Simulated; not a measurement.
# Angle-resolved view of monolayer ZnBr2, part 3 of 4

How far below the vacuum do the levels of monolayer ZnBr2 lie, and where along the normal do they sit?

DFT, r2SCAN, plane-wave PAW, default files, scalar-relativistic.

So far, ionisation potential, upper face (eV): step 3 (relaxing the atoms) 7.37.

## (4) Layer-resolved bands, DOS and potential (continued)

Peaks of A(k,E) at the labelled points: for each region the eleven nearest the zero at most, each over 6 % of that point's highest, and the highest may be left out; weight and spread sum the levels within three half widths or 0.3 eV, so near peaks share levels. Peaks of the spectral function, the first 40 of 94 rows:

```
point  weight on  E (eV)  A (1/eV)  weight near the peak  rms spread of levels (eV)
    S      total   -5.62     6.048                     5                      0.157
    S      total   -5.34      5.91                     5                      0.157
    S      total   -4.18     2.377                     1                          0
    S      total   -3.48     2.313                     1                          0
    S      total   -1.66     3.654                     2                      0.066
    S      total   -0.48     2.716                     2                      0.137
    S      total   -0.24     2.695                     2                      0.137
    S      total    4.08     2.139                     1                          0
    S      total    7.08     2.126                     1                          0
    S        top   -4.18     0.485                  0.21                          0
    S        top   -3.48     0.713                  0.32                          0
    S        top   -1.66     1.155                 0.635                      0.066
    S        top   -0.46     0.822                 0.658                      0.136
    S        top   -0.22     0.954                 0.658                      0.136
    S        top    4.08     0.494                 0.231                          0
    S        top    7.08     0.601                 0.283                          0
    S     middle   -5.62     5.342                 4.541                      0.157
    S     middle   -5.34     5.492                 4.541                      0.157
    S     middle   -4.18     1.085                  0.44                          0
    S     middle   -3.48     0.513                 0.193                          0
    S     middle    -1.7     0.757                 0.403                      0.065
    S     middle   -0.48     0.644                 0.382                      0.127
    S     middle    4.08      0.85                 0.398                          0
    S     middle    7.08     0.518                 0.243                          0
    Γ      total   -5.42     5.798                     5                      0.143
    Γ      total   -3.56     2.203                     1                          0
    Γ      total    -0.9     2.521                     1                          0
    Γ      total    -0.3     5.274                     4                      0.144
    Γ      total   -0.06      5.27                     4                      0.144
    Γ      total    4.38     2.154                     1                          0
    Γ      total    6.28     2.209                     1                          0
    Γ      total    7.38     3.051                     2                      0.098
    Γ      total     7.5     3.041                     2                      0.098
    Γ        top   -3.56     0.501                 0.232                          0
    Γ        top    -0.9     0.786                 0.304                          0
    Γ        top    -0.3     1.923                 1.447                      0.144
    Γ        top   -0.06     1.873                 1.447                      0.144
    Γ        top    4.38     0.501                 0.232                          0
    Γ        top    6.28     0.632                 0.289                          0
    Γ        top    7.52     0.834                 0.489                      0.093
```

The DOS has structure finer than the step of the table below, so its rows give means over 2 eV, whole bins alone (the curve runs from -16.5 to 9.27 eV). Peaks (eV: height): total -13.8: 9.14, -5.4: 22.9, -1.7: 4.89, -0.5: 7.81; Br 4p -4.1: 2.15, -2.6: 2.25, -1.7: 4.66, -0.5: 7.38; Zn 3d -5.4: 22.1; Zn 4s -4.1: 0.985, 4.5: 1.22, 4.9: 2.17; Zn 4p* 7.1: 1.96, 7.7: 4.54, 8.3: 4.48, 9.2: 4.77.

* holds the states left over by the projection beside any projected weight of its own. DOS against E, zero at the valence-band maximum; means over each step; values in states/eV/cell:

```
E (eV)  total   Br 4p   Zn 3d    Zn 4s   Zn 4p*    Br 4s
   -14   2.00  0.0144  0.0190   0.0877        0     1.88
   -12      0       0       0        0        0        0
   -10      0       0       0        0        0        0
    -8      0       0       0        0        0        0
    -6   5.00   0.227    4.73   0.0174  0.00467   0.0184
    -4   1.37   0.963  0.0948    0.242   0.0160   0.0526
    -2   2.27    2.14  0.0539  0.00793   0.0613  0.00695
     0   2.36    2.24  0.0967  0.00222   0.0177  0.00171
     2      0       0       0        0        0        0
     4  0.767   0.230  5.1e-4    0.432   0.0787   0.0248
     6  0.369  0.0739  1.1e-4    0.129    0.154   0.0124
     8   2.92  0.0464  2.8e-4   0.0243     2.85  0.00387
```

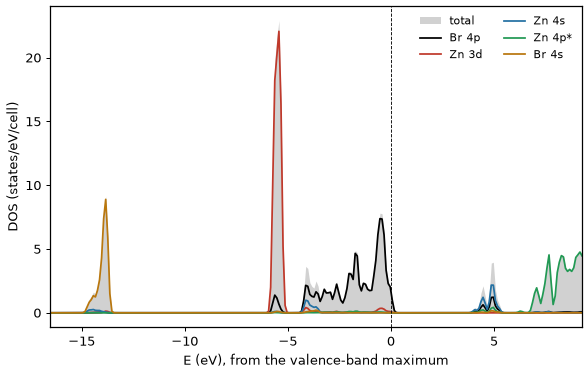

DOS, plotted against E.

Sums over each group's atoms; a table of it gives point samples, which can step over narrow peaks. The DOS of the group by E, zero at the valence-band maximum; values in states/eV:

```
E (eV)  layer 2: Zn 3d  layer 1: Br 4p  layer 3: Br 4p  layer 2: Zn 4s  layer 1: Br 4s  layer 3: Br 4s
   -16               0               0               0               0               0               0
   -14          0.0498          0.0200          0.0200           0.118            2.67            2.67
   -12               0               0               0               0               0               0
   -10               0               0               0               0               0               0
    -8               0               0               0               0               0               0
    -6           0.433          0.0168          0.0168         0.00218          3.9e-4          3.9e-4
    -4           0.287           0.907           0.907           0.798          0.0500          0.0500
    -2          0.0464            1.31            1.31          0.0126         0.00267         0.00267
     0          0.0756           0.759           0.759          1.7e-5          2.4e-5          2.4e-5
     2               0               0               0               0               0               0
     4          2.8e-4          0.0303          0.0303           0.130         0.00169         0.00169
     6               0          1.2e-5          1.2e-5               0          1.8e-5          1.8e-5
     8          1.6e-4          0.0122          0.0122         0.00404          5.8e-4          5.8e-4
```

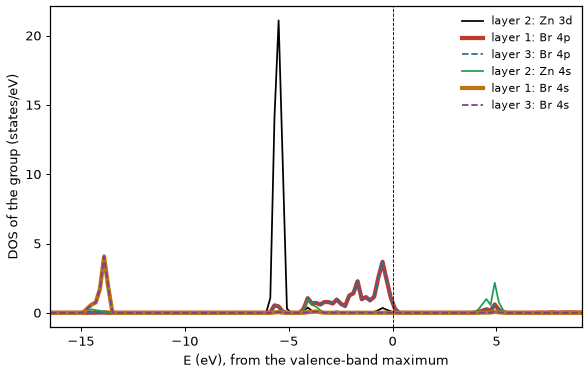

DOS of the group against E.

Simulated valence spectra by photon energy, shown to 13 eV, since a deeper line would dwarf them at some energies; the 100 % can be that line's tail at the edge; this run's widths, added to any smearing of the DOS itself: Gaussian 0.45 eV, Lorentzian 0.2 eV plus 0.05 an eV of depth. Intensity against binding energy, zero at the valence-band maximum; values in % of the maximum within 13 eV:

```
binding energy (eV)  60 eV  600 eV  1486.7 eV  8047.8 eV
                  0   3.00    7.17       19.9       43.7
                  2   3.24    8.18       23.3       52.3
                  4   7.07    9.83       19.0       42.5
                  6   41.7    41.8       42.2       18.9
                  8   1.47    1.54       1.79       2.25
                 10  0.495   0.586      0.979       3.30
                 12  0.416   0.730       2.15       12.2
```

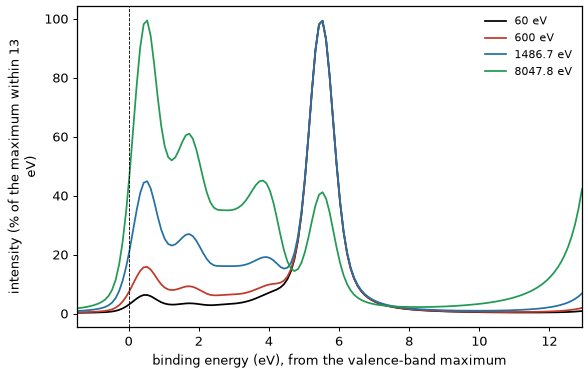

Intensity, plotted against binding energy.

Maxima picked by a test of local sharpness, so broad peaks and shoulders can be missing; peaks within 0.45 eV of a curve's cut are left out. Valence peaks, by row:

```
photon energy (eV)  binding energy (eV)  height (% of the maximum within 13 eV)  main shell  its share (%)
                60                5.506                                     100       Zn 3d          99.56
                60               0.5057                                   6.382       Br 4p          56.36
               600                13.91                                   7.554       Br 4s          93.11
               600                5.506                                     100       Zn 3d          98.49
               600                1.706                                   9.301       Br 4p          85.16
               600               0.5057                                   15.95       Br 4p          82.52
              1487                13.91                                   28.02       Br 4s          97.04
              1487                5.506                                     100       Zn 3d          95.03
              1487                3.906                                   19.22       Br 4p           58.7
              1487                1.706                                   27.05       Br 4p           94.2
              1487               0.5057                                   45.18       Br 4p          93.75
              8048                13.91                                   175.9       Br 4s          98.82
              8048                5.506                                   41.35       Zn 3d          65.03
              8048                3.806                                   45.22       Br 4p          59.64
              8048                1.706                                   61.17       Br 4p          96.69
              8048               0.5057                                     100       Br 4p          98.32
```

From the valence-band maximum. Planar mean, electrostatic potential against z:

```
z (Å)  planar mean, electrostatic potential (eV)
    0                                       7.36
    2                                       7.36
    4                                       7.35
    6                                       6.95
    8                                      -3.77
   10                                      -5.00
   12                                       7.06
   14                                       7.36
   16                                       7.36
```

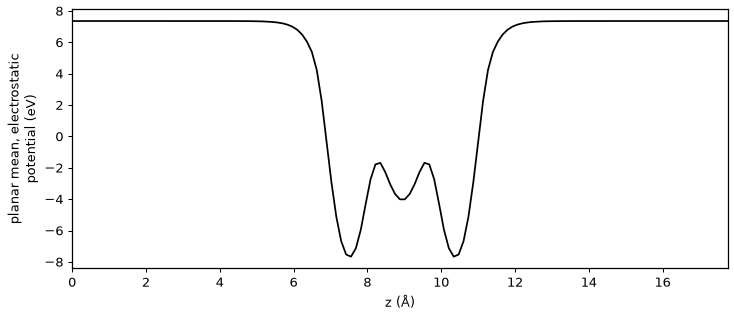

Planar mean, electrostatic potential, plotted against z.

Shapes are the site's partial DOS without matrix elements, which overweights lines from ligand s bands. The intensity by emission energy less the core level's binding energy, zero at the valence-band maximum; read off at these points; values in % of the unpolarised maximum:

```
emission energy less the core level's binding energy (eV)  Br K-beta valence  Br K-beta valence, E along x  Br K-beta valence, E along y  Br K-beta valence, E along z  Br L3-N1  Zn L-alpha
                                                    -16.0               1.50                          1.47                          1.47                          1.56      20.9       0.312
                                                    -15.0               1.83                          1.77                          1.77                          1.93      54.8       0.446
                                                    -14.0               2.17                          2.11                          2.10                          2.29      99.7       0.726
                                                    -13.0               2.45                          2.42                          2.42                          2.52      58.0       0.710
                                                    -12.0               2.84                          2.84                          2.84                          2.84      21.6       0.768
                                                    -11.0               3.47                          3.49                          3.50                          3.41      10.1        1.02
                                                    -10.0               4.42                          4.48                          4.48                          4.30      5.83        1.51
                                                     -9.0               5.92                          6.03                          6.04                          5.69      3.82        2.50
                                                     -8.0               8.44                          8.65                          8.67                          7.99      2.79        4.95
                                                     -7.0               13.1                          13.5                          13.5                          12.2      2.36        14.4
                                                     -6.0               21.3                          22.1                          22.2                          19.6      2.81        70.8
                                                     -5.0               33.4                          34.5                          34.6                          31.1      3.29        71.4
                                                     -4.0               51.4                          52.5                          52.5                          49.2      4.66        16.3
                                                     -3.0               71.2                          72.2                          72.3                          68.9      3.30        6.34
                                                     -2.0               90.3                          90.0                          90.1                          90.9      1.73        3.69
                                                     -1.2               99.7                          96.7                          96.7                           106      1.28        3.28
                                                     -1.1               99.9                          96.6                          96.6                           107      1.24        3.35
                                                     -1.0               99.9                          96.3                          96.2                           107      1.19        3.43
                                                      0.0               78.9                          76.0                          75.7                          84.9     0.794        2.81
                                                      1.0               42.3                          41.4                          41.2                          44.3     0.562        1.03
```

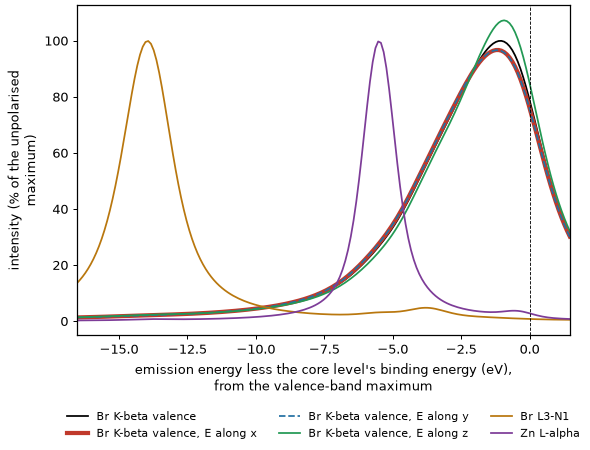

Intensity against emission energy less the core level's binding energy.

Sums over each group's atoms; left-over states aren't shared out by site. Site centres, by row:

```
  group  element  shell  occupied states  centre of occupied part (eV)  centre up to the window's top (eV)
layer 1       Br     4s            1.955                        -13.57                              -13.18
layer 1       Br     4p            5.588                         -1.81                              -1.377
layer 2       Zn     4s           0.7143                        -6.502                              0.5883
layer 2       Zn     3d            9.993                        -5.367                              -5.365
layer 3       Br     4s            1.955                        -13.57                              -13.18
layer 3       Br     4p            5.588                         -1.81                              -1.377
```

Window up to 9.3 eV. Shell moments, by row:

```
element  shell  occupied states an atom  centre of occupied part (eV)  rms width of occupied part (eV)  centre up to the window's top (eV)  rms width up to the window's top (eV)
     Br     4s                    1.955                        -13.57                            2.014                              -13.18                                  3.335
     Br     4p                    5.588                         -1.81                            1.556                              -1.377                                  2.301
     Zn     4s                   0.7143                        -6.502                            4.516                              0.5883                                  6.213
     Zn     3d                    9.993                        -5.367                           0.9722                              -5.365                                 0.9853
     Zn    4p*                   0.1993                        -2.111                            1.225                               7.949                                  1.857
```

Shapes are the site's partial DOS without matrix elements, which overweights lines from ligand s bands. Emission peaks, by row:

```
                        line  energy (eV)  height (%)
           Br K-beta valence       -1.056         100
Br K-beta valence, E along x       -1.156       96.74
Br K-beta valence, E along y       -1.206       96.68
Br K-beta valence, E along z      -0.9557       107.3
                    Br L3-N1       -13.96         100
                  Zn L-alpha       -5.506         100
```

Recipe: projected DOS times atomic cross section and asymmetry factor (linear light, 54.7° from the polarisation), occupied states only, Fermi edge at 20 K, a Lorentzian width of 0.2 eV growing by 0.05 eV per eV of binding energy, and a resolution of 0.45 eV. Each atom is damped by exp[−depth/(λ cos θ)], θ = 0° from the normal, λ from the universal curve. Curves are cut 10 eV under the photon energy, above any shell that the free atom's threshold puts out of reach, or at the lower edge of the window: 16.6 eV at 60 eV, 16.6 eV at 600 eV, 16.6 eV at 1486.7 eV and 16.6 eV at 8047.8 eV. A star in tables and legends marks shells that hold the states left over by the projection (0.8 % of the filled ones), a stand-in for orbitals that the files don't project on. Matrix elements of the solid and inelastic losses aren't modelled, nor non-dipole terms, which matter above 3 keV.

How the area divides among the shells (%):

```
shell  60 eV  600 eV  1486.7 eV  8047.8 eV
Br 4s    3.7     8.0       18.8       53.2
Br 4p    6.5    19.3       37.7       38.7
Zn 4s    0.3     0.5        1.1        2.7
Zn 3d   89.6    72.2       42.3        5.3
```

Regions along c: top from 10.0 to 14.4 Å, middle from 8.2 to 9.7 Å.

States with weight above 0.08 nearest the zero at S of the zone, within the window kept, -5.7 to 8.0 eV (levels that the program groups as degenerate share a row):

```
E (eV)  weight, total  weight, top  weight, middle
 -5.50           1.00         0.04            0.88
 -5.32           1.00         0.00            0.99
 -5.31           1.00         0.01            0.93
 -4.18           1.00         0.21            0.44
 -3.47           1.00         0.32            0.19
 -1.73           1.00         0.31            0.23
 -1.60           1.00         0.33            0.17
 -0.48           1.00         0.28            0.26
 -0.21           1.00         0.37            0.12
  4.09           1.00         0.23            0.40
```

States with weight above 0.08 nearest the zero at Γ of the zone, within the window kept, -5.7 to 8.0 eV (levels that the program groups as degenerate share a row):

```
E (eV)  weight, total  weight, top  weight, middle
 -5.61           1.00         0.03            0.89
 -5.38           1.00         0.00            0.97
 -5.38           1.00         0.00            0.96
 -3.56           1.00         0.23            0.41
 -0.91           1.00         0.30            0.20
 -0.34           1.00         0.37            0.10
 -0.30           1.00         0.37            0.09
 -0.04           1.00         0.35            0.15
 -0.03           1.00         0.35            0.15
  4.38           1.00         0.23            0.32
```

States with weight above 0.08 nearest the zero at N of the zone, within the window kept, -5.7 to 8.0 eV (levels that the program groups as degenerate share a row):

```
E (eV)  weight, total  weight, top  weight, middle
 -5.50           1.00         0.04            0.88
 -5.31           1.00         0.00            0.99
 -5.31           1.00         0.01            0.93
 -4.16           1.00         0.21            0.44
 -3.48           1.00         0.32            0.19
 -1.70           1.00         0.31            0.23
 -1.63           1.00         0.33            0.17
 -0.49           1.00         0.28            0.26
 -0.23           1.00         0.37            0.12
  4.06           1.00         0.23            0.40
```

States with weight above 0.08 nearest the zero at P of the zone, within the window kept, -5.7 to 8.0 eV (levels that the program groups as degenerate share a row):

```
E (eV)  weight, total  weight, top  weight, middle
 -5.50           1.00         0.04            0.88
 -5.31           1.00         0.00            0.99
 -5.31           1.00         0.01            0.93
 -4.16           1.00         0.21            0.44
 -3.48           1.00         0.32            0.19
 -1.70           1.00         0.31            0.23
 -1.63           1.00         0.33            0.17
 -0.49           1.00         0.28            0.26
 -0.23           1.00         0.37            0.12
  4.06           1.00         0.23            0.40
```

The largest force component on a free atom is 0.025 eV/Å, so the atoms are at rest for these settings too.

Measured cost: 16 s on 2 threads of Arm Neoverse V2, shared host (SCF, states at listed k-points, fields at the nuclei and DOS, r2SCAN, ZnBr2, 3 atoms, k-mesh 8×8×1, cutoff 500 eV).

(Continued in part 4 of 4.)

[Logs are printed without paths, hosts, clocks, repeated set-up lines and the standing remarks that a program may print on its own settings, such as how far it seeks lower states.]

[Hosts, paths, dates, database ids (printed as entryN), source tags and the programs' standing remarks are cut or masked in the printed files.]

[Maps of the electrostatic potential energy from the program leave out the sawtooth potential of an applied field or a dipole correction, so their vacuum need not be flat; work functions include it.]
